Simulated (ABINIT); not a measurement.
# SrTaNO2 (Pmm2): a self-consistent loop beyond G0W0, cycle by cycle, part 3 of 3

Wanted: G0W0 and self-consistent gaps of SrTaNO2 (Pmm2), with the cost of the cycles.

ABINIT 10.8.3; LDA and many-body steps on it, plane waves. Known limits of the many-body steps: not at the basis limit; no spin-orbit coupling; coarse k mesh.

So far. Step 10 (evGW, cycle 1): Against G0W0 in ABINIT (2×2×2 mesh, 64 bands, screening to 106.1 eV, Godby-Needs plasmon pole), the gap moves by +0.362 eV. Step 13 (evGW, cycle 2): Against the cycle before, the gap moves by +0.028 eV.

### Step 14. Screening, 2×2×2 mesh, 64 bands, screening to 106.1 eV

This step: RPA screening on LDA, plane waves, norm-conserving pseudopotentials.

The input, run.abi:

```
acell 3*1.0 Angstrom
rprim 
  4.055456000000 0.000000000000 0.000000000000
  0.000000000000 4.097852000000 0.000000000000
  0.000000000000 0.000000000000 4.075672000000
ntypat 4
znucl 38 73 7 8
natom 5
typat 1 2 3 4 4
xred 
  0.000000000000 0.000000000000 0.004458000000
  0.500000000000 0.500000000000 0.511321000000
  0.500000000000 0.000000000000 0.481143000000
  0.000000000000 0.500000000000 0.504843000000
  0.500000000000 0.500000000000 0.998236000000
pp_dirpath "pseudos"
pseudos "Sr.upf, Ta.upf, N.upf, O.upf"
ecut 36
ngkpt 2 2 2
nshiftk 1
shiftk 0 0 0
kptopt 1
chksymbreak 0
istwfk *1
occopt 1
irdwfk 1
optdriver 3
nband 64
ecuteps 3.9
inclvkb 2
awtr 1
symchi 1
gwcalctyp 10
mbpt_sciss 1.445 eV
nqptdm 1
qptdm 
  0 0 0
indata_prefix "in"
outdata_prefix "out"
tmpdata_prefix "tmp"
```

On the command line:

```
> OMP_NUM_THREADS=1 mpirun -n 8 abinit run.abi > log
```

Numbers of over 12 decimals in the logs are rounded to 6 here.

Output:

```text
.Version 10.8.3 of ABINIT. v10.8.2 released Aug 2026.

 Symmetries : space group Pm m 2 (# 25); Bravais oP (primitive ortho.)
[... echo of the input left out ...]
== DATASET  1 ==================================================================
-   mpi_nproc: 8, omp_nthreads: 1 (-1 if OMP is not activated)

--- !DatasetInfo
iteration_state: {dtset: 1, }
dimensions: {natom: 5, nkpt: 8, mband: 64, nsppol: 1, nspinor: 1, nspden: 1, mpw: 4732, }
cutoff_energies: {ecut:  36.0, pawecutdg:  -1.0, }
[...]
[... chi0 elements left out ...]
 For q-point:  0.000010 0.000020 0.000030
  dielectric constant =  14.3225
  dielectric constant without local fields =  15.4338

  Average fulfillment of the sum rule on Im[epsilon] for q-point    1 :     50.11  [%]
[... wings left out ...]
== END DATASET(S) ==============================================================
================================================================================

 -outvars: echo values of variables after computation  --------
           etotal      0.0000000000E+00
            nband          64
             nkpt           8
          spgroup          25
 [... the other variables as echoed above ...]

 Calculation completed.
```

Elapsed: 7.6 s, on 8 MPI ranks of Arm Neoverse V1, shared host; peak memory 1.3 GiB; 60 s of CPU time.

Numbers from this step:

- ε∞ with local fields, on this mesh, along the program's q direction: 14.32
- the same without local fields: 15.43
- plasma frequency: 28.54 eV
- plane waves in the screening matrix: 171

This screening uses the functional's bands under a rigid shift, the mean opening of the cycle before.

### Step 15. Screening, 2×2×2 mesh, 64 bands, screening to 106.1 eV

This step: RPA screening on LDA from quasiparticle energies, plane waves, norm-conserving pseudopotentials.

Changes to run.abi since step 14:

```diff
@@ -32,7 +32,13 @@
 symchi 1
+irdqps 1
 gwcalctyp 10
-mbpt_sciss 1.445 eV
-nqptdm 1
+nqptdm 7
 qptdm 
-  0 0 0
+  0.5000000000 0.0000000000 0.0000000000
+  0.0000000000 0.5000000000 0.0000000000
+  0.5000000000 0.5000000000 0.0000000000
+  0.0000000000 0.0000000000 0.5000000000
+  0.5000000000 0.0000000000 0.5000000000
+  0.0000000000 0.5000000000 0.5000000000
+  0.5000000000 0.5000000000 0.5000000000
 indata_prefix "in"
```

The input, mrgscr.stdin:

```
2
merged
q0_SCR
out_SCR
1
```

On the command line:

```
> OMP_NUM_THREADS=1 mpirun -n 8 abinit run.abi > log; mrgscr < mrgscr.stdin
```

Output:

```text
.Version 10.8.3 of ABINIT. v10.8.2 released Aug 2026.

 Symmetries : space group Pm m 2 (# 25); Bravais oP (primitive ortho.)
[... echo of the input left out ...]
== DATASET  1 ==================================================================
-   mpi_nproc: 8, omp_nthreads: 1 (-1 if OMP is not activated)

--- !DatasetInfo
iteration_state: {dtset: 1, }
dimensions: {natom: 5, nkpt: 8, mband: 64, nsppol: 1, nspinor: 1, nspden: 1, mpw: 4732, }
cutoff_energies: {ecut:  36.0, pawecutdg:  -1.0, }
[...]
q-point number  1        q = ( 0.500000, 0.000000, 0.000000) [r.l.u.]
--------------------------------------------------------------------------------
[... chi0 elements left out ...]
  Average fulfillment of the sum rule on Im[epsilon] for q-point    2 :     61.10  [%]

--------------------------------------------------------------------------------
  q-point number  2        q = ( 0.000000, 0.500000, 0.000000) [r.l.u.]
--------------------------------------------------------------------------------
[... chi0 elements left out ...]
  Average fulfillment of the sum rule on Im[epsilon] for q-point    3 :     61.48  [%]

 [... 5 further q-points ...]
```

Run time: 5.9 s. Hardware: 8 MPI ranks; peak memory 0.37 GiB; 47 s of CPU time.

Numbers from this step:

```
plasma frequency                    : 28.54 eV
plane waves in the screening matrix : 171
```

This screening reads the quasiparticle levels of the cycle before.

### Step 16. evGW, cycle 3

This step: evGW on LDA, plane waves, norm-conserving pseudopotentials.

Changes to run.abi since step 15:

```diff
@@ -26,12 +26,10 @@
 irdwfk 1
-optdriver 3
+optdriver 4
 nband 64
-ecuteps 3.9
-inclvkb 2
-awtr 1
-symchi 1
-irdqps 1
 gwcalctyp 10
-nqptdm 7
-qptdm 
+ecutsigx 36
+symsigma 1
+nkptgw 8
+kptgw 
+  0.0000000000 0.0000000000 0.0000000000
   0.5000000000 0.0000000000 0.0000000000
@@ -43,2 +41,15 @@
   0.5000000000 0.5000000000 0.5000000000
+bdgw 
+  12 24
+  12 24
+  12 24
+  12 24
+  12 24
+  12 24
+  12 24
+  12 24
+ecuteps 3.9
+irdscr 1
+ppmodel 1
+irdqps 1
 indata_prefix "in"
```

On the command line:

```
> OMP_NUM_THREADS=1 mpirun -n 8 abinit run.abi > log
```

Output:

```text
.Version 10.8.3 of ABINIT. v10.8.2 released Aug 2026.

 Symmetries : space group Pm m 2 (# 25); Bravais oP (primitive ortho.)
[... echo of the input left out ...]
== DATASET  1 ==================================================================
-   mpi_nproc: 8, omp_nthreads: 1 (-1 if OMP is not activated)

--- !DatasetInfo
iteration_state: {dtset: 1, }
dimensions: {natom: 5, nkpt: 8, mband: 64, nsppol: 1, nspinor: 1, nspden: 1, mpw: 4732, }
cutoff_energies: {ecut:  36.0, pawecutdg:  -1.0, }
[...]
.  kptgw no:  3; Maximum DeltaE = (   0.001   0.000) for band index:  8
[...]
.  kptgw no:  7; Maximum DeltaE = (   0.000  -0.001) for band index:  2
.  kptgw no:  8; Maximum DeltaE = (  -0.009  -0.002) for band index:  1

== END DATASET(S) ==============================================================
================================================================================

 -outvars: echo values of variables after computation  --------
           etotal      0.0000000000E+00
            nband          64
             nkpt           8
          spgroup          25
 [... the other variables as echoed above ...]

 Calculation completed.
```

Run time: 19 s. Hardware: 8 MPI ranks; peak memory 2.2 GiB; 2.5 min of CPU time.

This step gave:

| Property | Result |
| --- | --- |
| quasiparticle gap on the mesh | 2.023 eV |
| gap of the density functional on the mesh | 0.7105 eV |
| k of the valence top | 0, 0, 0.5 |
| k of the conduction bottom | 0, 0, 0 |
| least direct quasiparticle gap on the computed points | 2.119 eV |

Against the cycle before, the gap moves by +0.004 eV.

### Step 17. Side by side

Times are wall times on 8 MPI ranks of Arm Neoverse V1, shared host, good to a factor of about two. A run's time includes the screening step that it read.

```csv
run,mesh,bands,screening cutoff (eV),DFT gap (eV),gap on the mesh (eV),direct (eV),ε∞ used,time
G0W0,2×2×2,64,106.1,0.710,1.629,1.755,24.38,15 s
"evGW0, cycle 1",2×2×2,64,106.1,0.710,1.800,1.917,24.38,29 s
"evGW0, cycle 2",2×2×2,64,106.1,0.710,1.755,1.873,24.38,29 s
"evGW0, cycle 3",2×2×2,64,106.1,0.710,1.754,1.873,24.38,29 s
"evGW, cycle 1",2×2×2,64,106.1,0.710,1.991,2.088,15.31,32 s
"evGW, cycle 2",2×2×2,64,106.1,0.710,2.019,2.115,14.42,33 s
"evGW, cycle 3",2×2×2,64,106.1,0.710,2.023,2.119,14.32,33 s
```

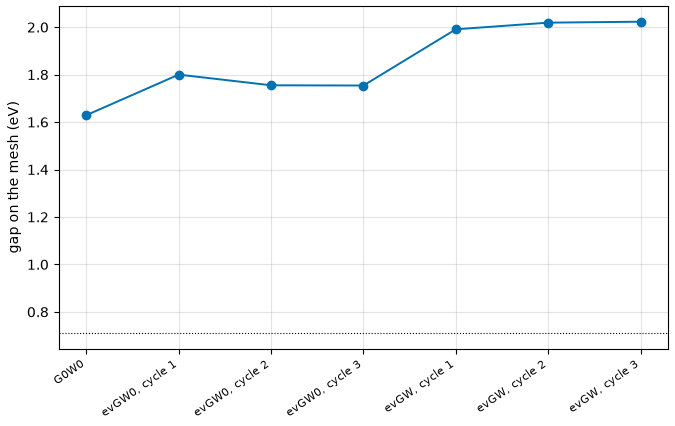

The gap through the cycles; the dotted line is the starting gap.

### Step 18. Results

* G0W0: 1.629 eV
* evGW0, cycle 1: 1.800 eV
* evGW0, cycle 2: 1.755 eV
* evGW0, cycle 3: 1.754 eV
* evGW, cycle 1: 1.991 eV
* evGW, cycle 2: 2.019 eV
* evGW, cycle 3: 2.023 eV
* known limits: not at the basis limit; no spin-orbit coupling; coarse k mesh

**Reading.** Only the bands that the input lists are updated; the others, empty or deep, keep the functional's energies or take a rigid shift. The evGW loop starts from the last levels of evGW0, so its cycles and time come on top of those. evGW0 ends at 1.75 eV, +0.12 eV from G0W0, after 3 cycles that took 57 s beside the first screening; the last moved the gap by 0.001 eV. evGW ends at 2.02 eV, +0.39 eV from G0W0, after 3 cycles that took 98 s beside the first screening; the last moved the gap by 0.004 eV. The first cycle of evGW0 takes the full correction, without the factor Z, so it overshoots the one-shot value. Bands and cutoff are finite, so the gap is not at the basis limit. The miss can reach some tenths of an eV and take either sign; the mesh is an error of its own. The 2×2×2 mesh is coarse for this cell, which bears on the long-range parts of exchange and screening. In the updated screening the q = 0 part is built from Kohn-Sham bands under a rigid shift, the other q from the quasiparticle levels. The many-body steps are scalar-relativistic: spin-orbit coupling is not in them.

[Paths, hosts, dates, memory and timing lines, banners, echoed tables and standing remarks are left out of the program output.]

[Logs are printed without paths, hosts, clocks, repeated set-up lines and the standing remarks that a program may print on its own settings, such as how far it seeks lower states.]

[Runs of the session that timed out or met a known fault of the program may be left out.]

[Hosts, paths, dates, database ids (printed as entryN), source tags and the programs' standing remarks are cut or masked in the printed files.]

[G0W0 gaps are taken among the corrected bands and points alone; a level outside them can change the order at an edge.]

[Where the unnamed code stands beside ABINIT at settings called matched, ABINIT's density can come from a denser mesh and the files from another edition; pairs whose starting gaps differed by over 0.03 eV were left out, so agreement reads better than it is.]
